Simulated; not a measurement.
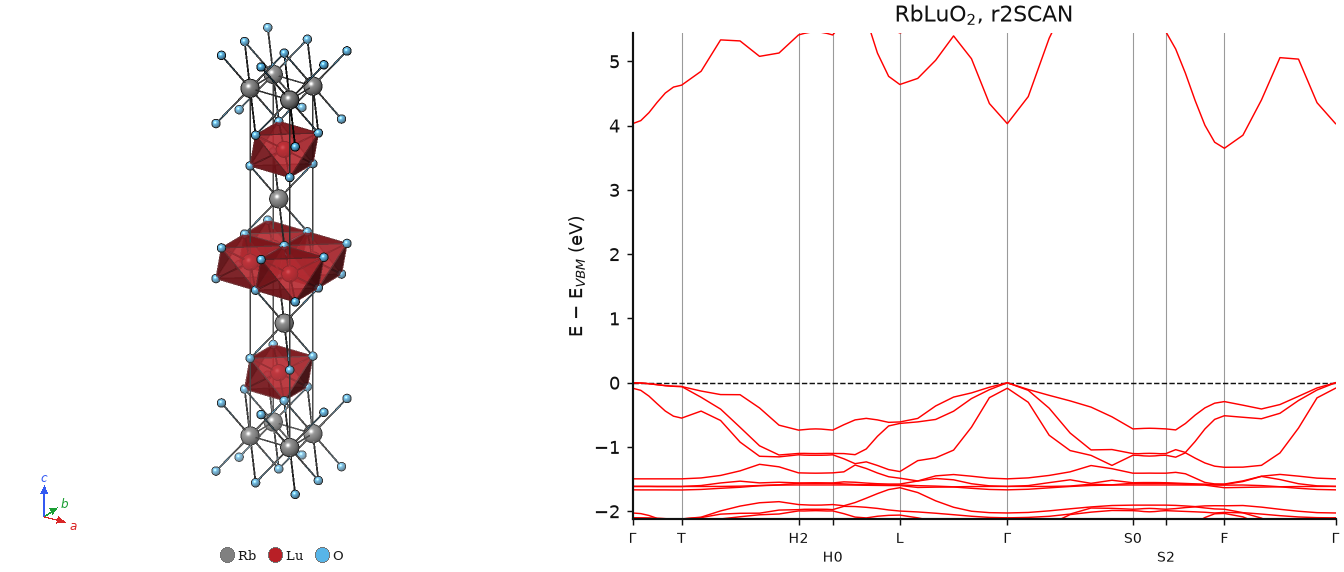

Band structure, beside the structure. Energies are counted from the top of the valence band. The path runs straight from each named point to the next. The path has few k points, so lines between them are rough.

Calculation on RbLuO₂, space group R-3m, 4 atoms in the cell, a database entry, rescaled.

Computed with an electronic-structure code: DFT with r2SCAN, PAW plane waves, no spin polarisation, 9×9×9 k mesh, 500 eV cutoff, Fermi-Dirac smearing of 0.1 eV.

### Is there a gap? Give its size, its kind and where the band edges lie.

The material is gapped. The gap along this path is 3.65 eV and indirect, from the valence-band top at Γ to the conduction-band bottom at F; the smallest direct gap is 3.94 eV, at F.

### How many bands meet at the valence-band top?

Two bands meet at the valence-band top at Γ: it is doubly degenerate (spin aside). The next level lies only 0.09 eV lower.

The atoms aren't at rest in this cell (largest force 0.6 eV/Å), so the relaxed material can differ. Spin-orbit coupling is left out, which matters for Lu.

Timing: the run behind this (4 atoms in its input) needed 65 s on one thread (processor not recorded). The program was a development build.
